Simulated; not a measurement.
# B₂ (triplet): PBE, r2SCAN, PBE0, B3LYP, wB97M-V, B2PLYP over vertical spin and charge gaps, cc-pVDZ

How well do these functionals follow the top wave-function level for B₂ (triplet) over vertical spin and charge gaps?

The runs use an electronic-structure code, Gaussian basis; cc-pVDZ, all electrons in the functionals, frozen cores in the correlation of double hybrids and RPA.

To be run: PBE, r2SCAN, PBE0, B3LYP, wB97M-V, B2PLYP, at charge 0, triplet; charge 0, singlet; charge 0, quintet; charge 1, doublet; charge 1, quartet.

17 further runs of the same task are left out: 3 for a known fault of the program, 5 that didn't finish, 9 set aside as unsound or not needed.

## Step 1: The geometry

The geometry is a PBE0/def2-TZVP stationary point (not a proven minimum).

2 atoms, charge 0, spin multiplicity 3.

Atoms are counted from 1 here; the program's logs count them from 0.

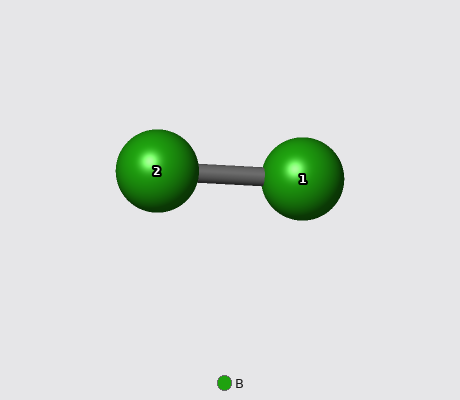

The structure; boron green; atoms are numbered from 1 in the order of the file.

No dispersion term is added; wB97M-V holds VV10 nonlocal correlation. B3LYP takes the VWN-RPA correlation.

The geometry shown and the zero of energy belong to the point charge 0, triplet. The yardstick, FCI, and other wave-function levels (R restricted, U unrestricted, valence and pair active spaces) come from earlier runs.

## Step 2: PBE, charge 0, triplet

The input, in.yaml:

```yaml
crystal:
  periodic: [false, false, false]
  atoms:
    - {symbol: B, position_ang: [0.000000, 0.000000, 0.000000]}
    - {symbol: B, position_ang: [0.000000, 0.000000, 1.561787]}
basis:
  gaussian: {orbitals: cc-pVDZ}
magnetization: {spin_polarized: true, initial_magnetization: 2}
hamiltonian: {xc: {name: PBE}}
output: {orbitals: {seedname: orbitals}}
```

Started as:

```sh
$ dft run in.yaml --threads 1 --pin off --events-out ev --progress --plain --max-ram 2393MiB
```

The log of the run, shortened:

```text
Functional definition: PBE
  name "PBE"
  cite "Perdew, Burke & Ernzerhof, Phys. Rev. Lett. 77, 3865 (1996) doi:10.1103/PhysRevLett.77.3865"
  parent pbe
[...]
308 factors; their error is unknown
[...]
mean field -1342.57345912 eV, -49.3386645936 hartree, gradient 3.0e-5 eV, S^2 2.531338; 12 other end points of the search recorded, 0 dependent functions left out
reference -1342.57348577 eV, -49.3386655729 hartree; 6, 4 occupied and 22, 24 virtual orbitals, 308 factors
Total energy: -1342.57348577 eV, -49.3386655729 hartree
```

It took 2.1 s on 1 thread of Intel Xeon Platinum 8375C at 2.90GHz, shared host.

From the report: ⟨S²⟩ of the determinant 2.531 (pure triplet: 2.00). The determinant is far from a pure spin state, so its energy mixes those of several spin states (harmless only where they are near-degenerate, as at dissociation).

## Step 3: PBE, charge 0, singlet

Edit in.yaml of step 2 so:

```diff
@@ -7,3 +7,3 @@
   gaussian: {orbitals: cc-pVDZ}
-magnetization: {spin_polarized: true, initial_magnetization: 2}
+magnetization: {spin_polarized: true, initial_magnetization: 0}
 hamiltonian: {xc: {name: PBE}}
```

Launched as before.

The log of the run, shortened:

```text
Functional definition: PBE
  name "PBE"
  cite "Perdew, Burke & Ernzerhof, Phys. Rev. Lett. 77, 3865 (1996) doi:10.1103/PhysRevLett.77.3865"
  parent pbe
[...]
308 factors; their error is unknown
[...]
mean field -1342.33041323 eV, -49.3297328219 hartree, gradient 1.8e-5 eV, S^2 1.516970; 17 other end points of the search recorded, 0 dependent functions left out
reference -1342.33043879 eV, -49.3297337613 hartree; 5, 5 occupied and 23, 23 virtual orbitals, 308 factors
Total energy: -1342.33043879 eV, -49.3297337613 hartree
```

It took 2.7 s on 1 thread of Intel Xeon Platinum 8375C at 2.90GHz, shared host.

From the report: ⟨S²⟩ of the determinant 1.517 (pure singlet: 0.00). The determinant is far from a pure spin state, so its energy mixes those of several spin states (harmless only where they are near-degenerate, as at dissociation).

From charge 0, triplet: +0.243 eV.

## Step 4: PBE, charge 0, quintet

Edit in.yaml of step 3 so:

```diff
@@ -7,3 +7,3 @@
   gaussian: {orbitals: cc-pVDZ}
-magnetization: {spin_polarized: true, initial_magnetization: 0}
+magnetization: {spin_polarized: true, initial_magnetization: 4}
 hamiltonian: {xc: {name: PBE}}
```

Launched as before.

The log of the run, shortened:

```text
Functional definition: PBE
  name "PBE"
  cite "Perdew, Burke & Ernzerhof, Phys. Rev. Lett. 77, 3865 (1996) doi:10.1103/PhysRevLett.77.3865"
  parent pbe
[...]
308 factors; their error is unknown
[...]
mean field -1342.54491287 eV, -49.3376155384 hartree, gradient 3.7e-5 eV, S^2 6.000507; 0 other end points of the search recorded, 0 dependent functions left out
reference -1342.54494089 eV, -49.3376165679 hartree; 7, 3 occupied and 21, 25 virtual orbitals, 308 factors
Total energy: -1342.54494089 eV, -49.3376165679 hartree
```

Run time: 0.33 s. Hardware: 1 thread of Intel Xeon Platinum 8375C at 2.90GHz, shared host.

From the report: ⟨S²⟩ of the determinant 6.001 (pure quintet: 6.00).

From charge 0, triplet: +0.029 eV.

## Step 5: PBE, charge 1, doublet

Edit in.yaml of step 4 so:

```diff
@@ -7,3 +7,4 @@
   gaussian: {orbitals: cc-pVDZ}
-magnetization: {spin_polarized: true, initial_magnetization: 4}
+total_charge: 1
+magnetization: {spin_polarized: true, initial_magnetization: 1}
 hamiltonian: {xc: {name: PBE}}
```

Same command.

The log of the run, shortened:

```text
Functional definition: PBE
  name "PBE"
  cite "Perdew, Burke & Ernzerhof, Phys. Rev. Lett. 77, 3865 (1996) doi:10.1103/PhysRevLett.77.3865"
  parent pbe
[...]
308 factors; their error is unknown
[...]
mean field -1332.68601616 eV, -48.9753077669 hartree, gradient 1.3e-5 eV, S^2 1.417480; 20 other end points of the search recorded, 0 dependent functions left out
reference -1332.68604614 eV, -48.9753088685 hartree; 5, 4 occupied and 23, 24 virtual orbitals, 308 factors
Total energy: -1332.68604614 eV, -48.9753088685 hartree
```

Run time: 4.2 s. Hardware: 1 thread of Intel Xeon Platinum 8375C at 2.90GHz, shared host.

From the report: ⟨S²⟩ of the determinant 1.417 (pure doublet: 0.75). The determinant is far from a pure spin state, so its energy mixes those of several spin states (harmless only where they are near-degenerate, as at dissociation).

From charge 0, triplet: +9.887 eV.

## Step 6: PBE, charge 1, quartet

Edit in.yaml of step 5 so:

```diff
@@ -8,3 +8,3 @@
 total_charge: 1
-magnetization: {spin_polarized: true, initial_magnetization: 1}
+magnetization: {spin_polarized: true, initial_magnetization: 3}
 hamiltonian: {xc: {name: PBE}}
```

The command is unchanged.

The log of the run, shortened:

```text
Functional definition: PBE
  name "PBE"
  cite "Perdew, Burke & Ernzerhof, Phys. Rev. Lett. 77, 3865 (1996) doi:10.1103/PhysRevLett.77.3865"
  parent pbe
[...]
308 factors; their error is unknown
[...]
mean field -1332.62516993 eV, -48.9730717092 hartree, gradient 8.5e-6 eV, S^2 3.765227; 11 other end points of the search recorded, 0 dependent functions left out
reference -1332.62520353 eV, -48.9730729441 hartree; 6, 3 occupied and 22, 25 virtual orbitals, 308 factors
Total energy: -1332.62520353 eV, -48.9730729441 hartree
```

It took 1.6 s on 1 thread of Intel Xeon Platinum 8375C at 2.90GHz, shared host.

From the report: ⟨S²⟩ of the determinant 3.765 (pure quartet: 3.75).

From charge 0, triplet: +9.948 eV.

## Step 7: r2SCAN, charge 0, triplet

The input, in.yaml:

```yaml
crystal:
  periodic: [false, false, false]
  atoms:
    - {symbol: B, position_ang: [0.000000, 0.000000, 0.000000]}
    - {symbol: B, position_ang: [0.000000, 0.000000, 1.561787]}
basis:
  gaussian: {orbitals: cc-pVDZ}
magnetization: {spin_polarized: true, initial_magnetization: 2}
hamiltonian: {xc: {name: r2SCAN}}
```

Same command.

The log of the run, shortened:

```text
Functional definition: r2SCAN
  name "r2SCAN"
  cite "Furness, Kaplan, Ning, Perdew & Sun, J. Phys. Chem. Lett. 11, 8208 (2020) doi:10.1021/acs.jpclett.0c02405"
  cite "Furness, Kaplan, Ning, Perdew & Sun, J. Phys. Chem. Lett. 11, 9248 (2020) doi:10.1021/acs.jpclett.0c03077"
  parent r2scan
[...]
308 factors; their error is unknown
[...]
mean field -1344.09098756 eV, -49.3944327353 hartree, gradient 2.9e-5 eV, S^2 2.721620; 8 other end points of the search recorded, 0 dependent functions left out
reference -1344.09099664 eV, -49.3944330690 hartree; 6, 4 occupied and 22, 24 virtual orbitals, 308 factors
Total energy: -1344.09099664 eV, -49.3944330690 hartree
```

Wall time 4.9 s (1 thread of Intel Xeon Platinum 8375C at 2.90GHz, shared host).

From the report: ⟨S²⟩ of the determinant 2.722 (pure triplet: 2.00). The determinant is far from a pure spin state, so its energy mixes those of several spin states (harmless only where they are near-degenerate, as at dissociation).

## Step 8: r2SCAN, charge 0, singlet

Edit in.yaml of step 7 so:

```diff
@@ -7,3 +7,3 @@
   gaussian: {orbitals: cc-pVDZ}
-magnetization: {spin_polarized: true, initial_magnetization: 2}
+magnetization: {spin_polarized: true, initial_magnetization: 0}
 hamiltonian: {xc: {name: r2SCAN}}
```

The command is unchanged.

The log of the run, shortened:

```text
Functional definition: r2SCAN
  name "r2SCAN"
  cite "Furness, Kaplan, Ning, Perdew & Sun, J. Phys. Chem. Lett. 11, 8208 (2020) doi:10.1021/acs.jpclett.0c02405"
  cite "Furness, Kaplan, Ning, Perdew & Sun, J. Phys. Chem. Lett. 11, 9248 (2020) doi:10.1021/acs.jpclett.0c03077"
  parent r2scan
[...]
308 factors; their error is unknown
[...]
mean field -1343.91502401 eV, -49.3879661939 hartree, gradient 1.1e-5 eV, S^2 1.736805; 13 other end points of the search recorded, 0 dependent functions left out
reference -1343.91503264 eV, -49.3879665111 hartree; 5, 5 occupied and 23, 23 virtual orbitals, 308 factors
Total energy: -1343.91503264 eV, -49.3879665111 hartree
```

Run time: 4.6 s. Hardware: 1 thread of Intel Xeon Platinum 8375C at 2.90GHz, shared host.

From the report: ⟨S²⟩ of the determinant 1.737 (pure singlet: 0.00). The determinant is far from a pure spin state, so its energy mixes those of several spin states (harmless only where they are near-degenerate, as at dissociation).

From charge 0, triplet: +0.176 eV.

## Step 9: r2SCAN, charge 0, quintet

Edit in.yaml of step 8 so:

```diff
@@ -7,3 +7,3 @@
   gaussian: {orbitals: cc-pVDZ}
-magnetization: {spin_polarized: true, initial_magnetization: 0}
+magnetization: {spin_polarized: true, initial_magnetization: 4}
 hamiltonian: {xc: {name: r2SCAN}}
```

Launched as before.

The log of the run, shortened:

```text
Functional definition: r2SCAN
  name "r2SCAN"
  cite "Furness, Kaplan, Ning, Perdew & Sun, J. Phys. Chem. Lett. 11, 8208 (2020) doi:10.1021/acs.jpclett.0c02405"
  cite "Furness, Kaplan, Ning, Perdew & Sun, J. Phys. Chem. Lett. 11, 9248 (2020) doi:10.1021/acs.jpclett.0c03077"
  parent r2scan
[...]
308 factors; their error is unknown
[...]
mean field -1344.23885708 eV, -49.3998668400 hartree, gradient 4.0e-6 eV, S^2 6.001291; 0 other end points of the search recorded, 0 dependent functions left out
reference -1344.23886642 eV, -49.3998671833 hartree; 7, 3 occupied and 21, 25 virtual orbitals, 308 factors
Total energy: -1344.23886642 eV, -49.3998671833 hartree
```

It took 0.82 s on 1 thread of Intel Xeon Platinum 8375C at 2.90GHz, shared host.

From the report: ⟨S²⟩ of the determinant 6.001 (pure quintet: 6.00).

From charge 0, triplet: -0.148 eV.

## Step 10: r2SCAN, charge 1, doublet

Edit in.yaml of step 9 so:

```diff
@@ -7,3 +7,5 @@
   gaussian: {orbitals: cc-pVDZ}
-magnetization: {spin_polarized: true, initial_magnetization: 4}
+total_charge: 1
+magnetization: {spin_polarized: true, initial_magnetization: 1}
 hamiltonian: {xc: {name: r2SCAN}}
+output: {forces: true}
```

The command is unchanged.

The log of the run, shortened:

```text
Functional definition: r2SCAN
  name "r2SCAN"
  cite "Furness, Kaplan, Ning, Perdew & Sun, J. Phys. Chem. Lett. 11, 8208 (2020) doi:10.1021/acs.jpclett.0c02405"
  cite "Furness, Kaplan, Ning, Perdew & Sun, J. Phys. Chem. Lett. 11, 9248 (2020) doi:10.1021/acs.jpclett.0c03077"
  parent r2scan
[...]
308 factors; their error is unknown
[...]
mean field -1334.21234666 eV, -49.0313993783 hartree, gradient 2.1e-5 eV, S^2 1.556932; 16 other end points of the search recorded, 0 dependent functions left out
[...]
reference -1334.21235655 eV, -49.0313997418 hartree; 5, 4 occupied and 23, 24 virtual orbitals, 308 factors
Total energy: -1334.21235655 eV, -49.0313997418 hartree
Atom 0 at     0.000000     0.000000     0.000000 Å, force     0.000000     0.000000    -3.637886 eV/Å
Atom 1 at     0.000000     0.000000     1.561787 Å, force     0.000000    -0.000000     3.637886 eV/Å
Dipole moment:    -0.000000     0.000000     0.004036 e Å
```

Wall time 6 s (1 thread of Intel Xeon Platinum 8375C at 2.90GHz, shared host).

From the report: ⟨S²⟩ of the determinant 1.557 (pure doublet: 0.75). The determinant is far from a pure spin state, so its energy mixes those of several spin states (harmless only where they are near-degenerate, as at dissociation).

From charge 0, triplet: +9.879 eV.

## Step 11: r2SCAN, charge 1, quartet

Edit in.yaml of step 10 so:

```diff
@@ -8,4 +8,3 @@
 total_charge: 1
-magnetization: {spin_polarized: true, initial_magnetization: 1}
+magnetization: {spin_polarized: true, initial_magnetization: 3}
 hamiltonian: {xc: {name: r2SCAN}}
-output: {forces: true}
```

Same command.

The log of the run, shortened:

```text
Functional definition: r2SCAN
  name "r2SCAN"
  cite "Furness, Kaplan, Ning, Perdew & Sun, J. Phys. Chem. Lett. 11, 8208 (2020) doi:10.1021/acs.jpclett.0c02405"
  cite "Furness, Kaplan, Ning, Perdew & Sun, J. Phys. Chem. Lett. 11, 9248 (2020) doi:10.1021/acs.jpclett.0c03077"
  parent r2scan
[...]
308 factors; their error is unknown
[...]
mean field -1334.22657470 eV, -49.0319222490 hartree, gradient 1.5e-6 eV, S^2 3.760870; 9 other end points of the search recorded, 0 dependent functions left out
reference -1334.22658505 eV, -49.0319226293 hartree; 6, 3 occupied and 22, 25 virtual orbitals, 308 factors
Total energy: -1334.22658505 eV, -49.0319226293 hartree
```

Run time: 3.8 s. Hardware: 1 thread of Intel Xeon Platinum 8375C at 2.90GHz, shared host.

From the report: ⟨S²⟩ of the determinant 3.761 (pure quartet: 3.75).

From charge 0, triplet: +9.864 eV.

## Step 12: PBE0, charge 0, triplet

The input, in.yaml:

```yaml
crystal:
  periodic: [false, false, false]
  atoms:
    - {symbol: B, position_ang: [0.000000, 0.000000, 0.000000]}
    - {symbol: B, position_ang: [0.000000, 0.000000, 1.561787]}
basis:
  gaussian: {orbitals: cc-pVDZ}
magnetization: {spin_polarized: true, initial_magnetization: 2}
hamiltonian: {xc: {name: PBE0}}
output: {orbitals: {seedname: orbitals}}
```

The command is unchanged.

The log of the run, shortened:

```text
Functional definition: PBE0
  name "PBE0"
  cite "Adamo & Barone, J. Chem. Phys. 110, 6158 (1999) doi:10.1063/1.478522"
  cite "Perdew, Burke & Ernzerhof, Phys. Rev. Lett. 77, 3865 (1996) doi:10.1103/PhysRevLett.77.3865"
  parent pbe
[...]
266 factors; integrals over basis functions are off by at most 1.4e-3 eV
[...]
mean field -1342.81664424 eV, -49.3476014822 hartree, gradient 1.4e-5 eV, S^2 2.695413; 7 other end points of the search recorded, 0 dependent functions left out
reference -1342.81666418 eV, -49.3476022147 hartree; 6, 4 occupied and 22, 24 virtual orbitals, 266 factors
Total energy: -1342.81666418 eV, -49.3476022147 hartree
```

It took 1.3 s on 1 thread of Intel Xeon Platinum 8375C at 2.90GHz, shared host.

From the report: ⟨S²⟩ of the determinant 2.695 (pure triplet: 2.00). The determinant is far from a pure spin state, so its energy mixes those of several spin states (harmless only where they are near-degenerate, as at dissociation).

Orbitals, density, ELF and potential are computed afterwards from the orbital file.

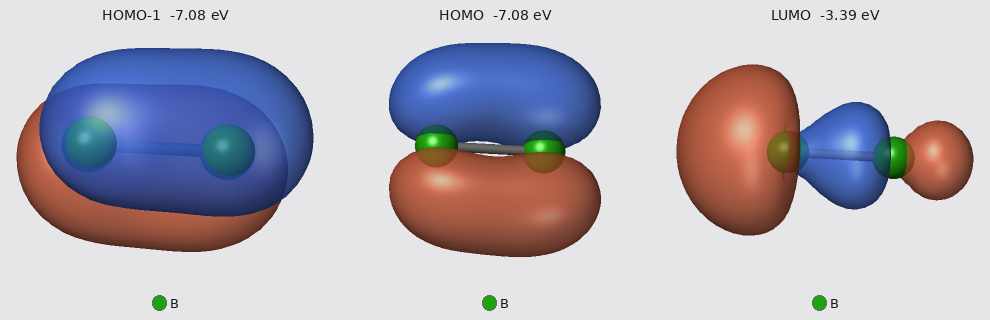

PBE0/cc-pVDZ orbitals (alpha spin) near the gap, drawn at the value that encloses 70 % of each; the two colours are the two signs.

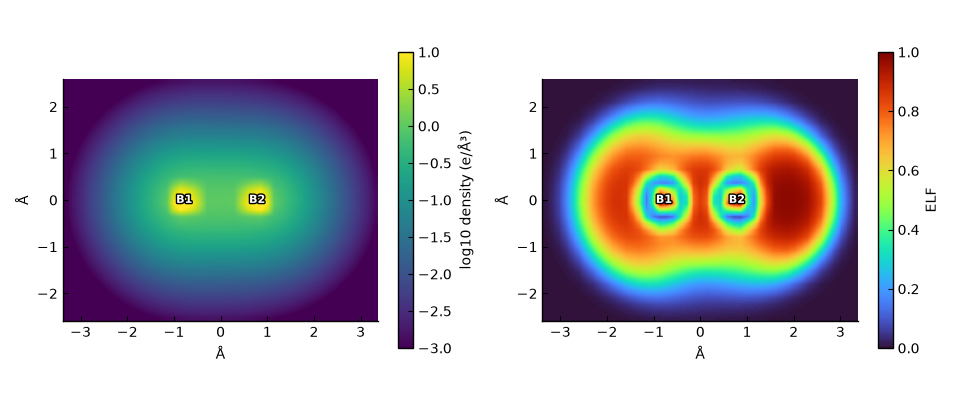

Density (left) and ELF (right) in a plane through or near 2 of the atoms.

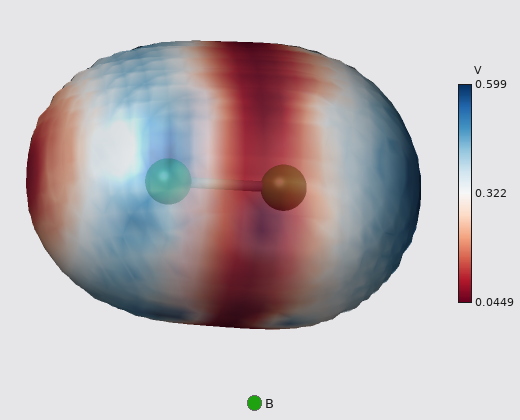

The potential that a unit positive charge feels on the 0.002 e/bohr³ surface, from 0.04 to 0.60 V.

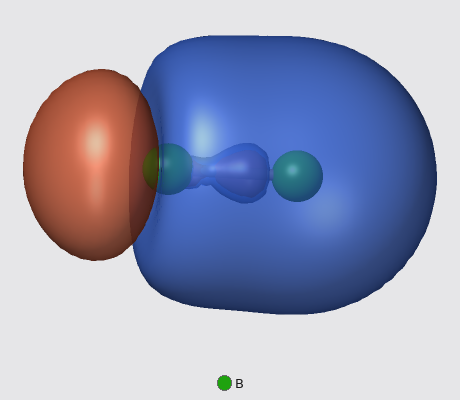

Spin density at ±0.02 e/Å³ (alpha excess blue, beta excess red).

## Step 13: PBE0, charge 0, singlet

Edit in.yaml of step 12 so:

```diff
@@ -7,3 +7,3 @@
   gaussian: {orbitals: cc-pVDZ}
-magnetization: {spin_polarized: true, initial_magnetization: 2}
+magnetization: {spin_polarized: true, initial_magnetization: 0}
 hamiltonian: {xc: {name: PBE0}}
```

The command is unchanged.

The log of the run, shortened:

```text
Functional definition: PBE0
  name "PBE0"
  cite "Adamo & Barone, J. Chem. Phys. 110, 6158 (1999) doi:10.1063/1.478522"
  cite "Perdew, Burke & Ernzerhof, Phys. Rev. Lett. 77, 3865 (1996) doi:10.1103/PhysRevLett.77.3865"
  parent pbe
[...]
266 factors; integrals over basis functions are off by at most 1.4e-3 eV
[...]
mean field -1342.56577419 eV, -49.3383821778 hartree, gradient 2.2e-5 eV, S^2 1.700524; 12 other end points of the search recorded, 0 dependent functions left out
reference -1342.56579329 eV, -49.3383828797 hartree; 5, 5 occupied and 23, 23 virtual orbitals, 266 factors
Total energy: -1342.56579329 eV, -49.3383828797 hartree
```

Wall time 1.6 s (1 thread of Intel Xeon Platinum 8375C at 2.90GHz, shared host).

From the report: ⟨S²⟩ of the determinant 1.701 (pure singlet: 0.00). The determinant is far from a pure spin state, so its energy mixes those of several spin states (harmless only where they are near-degenerate, as at dissociation).

From charge 0, triplet: +0.251 eV.

The fields below are evaluated on a grid from the run's orbitals.

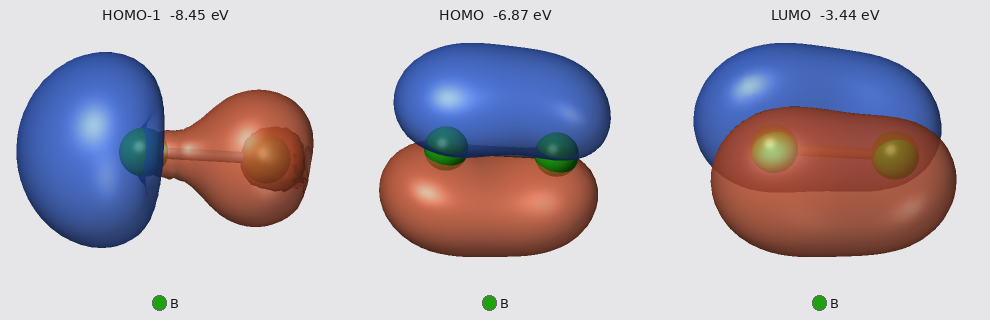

PBE0/cc-pVDZ orbitals (alpha spin) near the gap, drawn at the value that encloses 70 % of each; the two colours are the two signs.

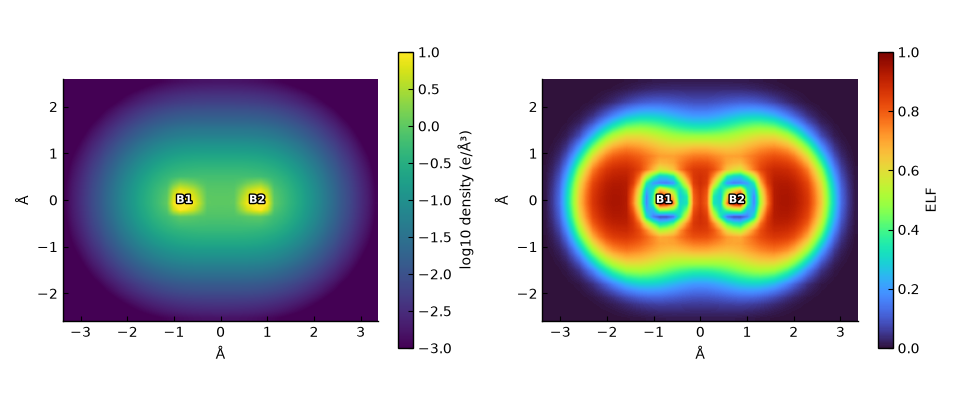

Density (left) and ELF (right) in a plane through or near 2 of the atoms.

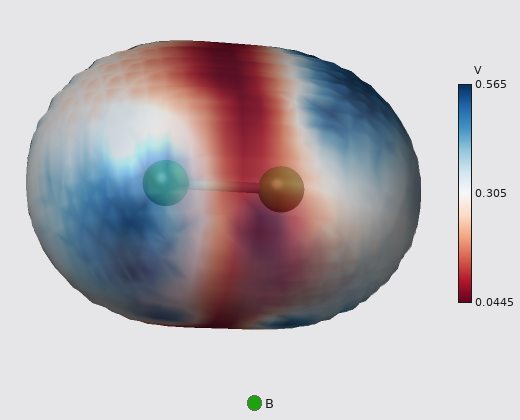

Electrostatic potential on the surface of density 0.002 e/bohr³; red is low, blue high. It runs from 0.04 to 0.57 V.

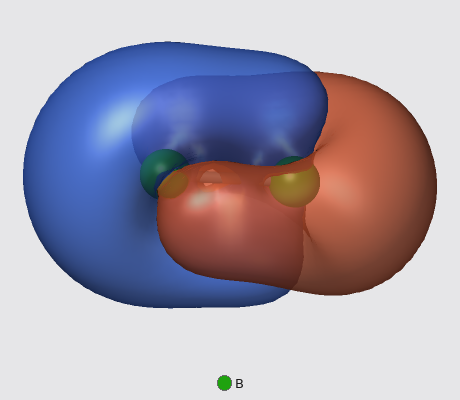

Spin density at ±0.02 e/Å³ (alpha excess blue, beta excess red).

## Step 14: PBE0, charge 0, quintet

Edit in.yaml of step 13 so:

```diff
@@ -7,3 +7,3 @@
   gaussian: {orbitals: cc-pVDZ}
-magnetization: {spin_polarized: true, initial_magnetization: 0}
+magnetization: {spin_polarized: true, initial_magnetization: 4}
 hamiltonian: {xc: {name: PBE0}}
```

The command is unchanged.

The log of the run, shortened:

```text
Functional definition: PBE0
  name "PBE0"
  cite "Adamo & Barone, J. Chem. Phys. 110, 6158 (1999) doi:10.1063/1.478522"
  cite "Perdew, Burke & Ernzerhof, Phys. Rev. Lett. 77, 3865 (1996) doi:10.1103/PhysRevLett.77.3865"
  parent pbe
[...]
266 factors; integrals over basis functions are off by at most 1.4e-3 eV
[...]
mean field -1342.90201753 eV, -49.3507388924 hartree, gradient 2.1e-5 eV, S^2 6.000487; 0 other end points of the search recorded, 0 dependent functions left out
reference -1342.90203815 eV, -49.3507396504 hartree; 7, 3 occupied and 21, 25 virtual orbitals, 266 factors
Total energy: -1342.90203815 eV, -49.3507396504 hartree
```

Wall time 0.49 s (1 thread of Intel Xeon Platinum 8375C at 2.90GHz, shared host).

From the report: ⟨S²⟩ of the determinant 6.000 (pure quintet: 6.00).

From charge 0, triplet: -0.085 eV.

## Step 15: PBE0, charge 1, doublet

The input, in.yaml:

```yaml
crystal:
  periodic: [false, false, false]
  atoms:
    - {symbol: B, position_ang: [0.000000, 0.000000, 0.000000]}
    - {symbol: B, position_ang: [0.000000, 0.000000, 1.561787]}
basis:
  gaussian: {orbitals: cc-pVDZ}
total_charge: 1
magnetization: {spin_polarized: true, initial_magnetization: 1}
hamiltonian: {xc: {name: PBE0}}
output: {forces: true, orbitals: {seedname: orbitals}}
```

Same command.

The log of the run, shortened:

```text
Functional definition: PBE0
  name "PBE0"
  cite "Adamo & Barone, J. Chem. Phys. 110, 6158 (1999) doi:10.1063/1.478522"
  cite "Perdew, Burke & Ernzerhof, Phys. Rev. Lett. 77, 3865 (1996) doi:10.1103/PhysRevLett.77.3865"
  parent pbe
[...]
266 factors; integrals over basis functions are off by at most 1.4e-3 eV
[...]
mean field -1333.04348994 eV, -48.9884446861 hartree, gradient 2.1e-5 eV, S^2 1.534189; 10 other end points of the search recorded, 0 dependent functions left out
[...]
reference -1333.04351258 eV, -48.9884455178 hartree; 5, 4 occupied and 23, 24 virtual orbitals, 266 factors
Total energy: -1333.04351258 eV, -48.9884455178 hartree
Atom 0 at     0.000000     0.000000     0.000000 Å, force     0.000000     0.000000    -3.519516 eV/Å
Atom 1 at     0.000000     0.000000     1.561787 Å, force    -0.000000     0.000000     3.519516 eV/Å
Dipole moment:    -0.000000     0.000000    -0.000010 e Å
```

It took 2 s on 1 thread of Intel Xeon Platinum 8375C at 2.90GHz, shared host.

From the report: ⟨S²⟩ of the determinant 1.534 (pure doublet: 0.75). The determinant is far from a pure spin state, so its energy mixes those of several spin states (harmless only where they are near-degenerate, as at dissociation).

From charge 0, triplet: +9.773 eV.

(Continued in part 2 of 3.)
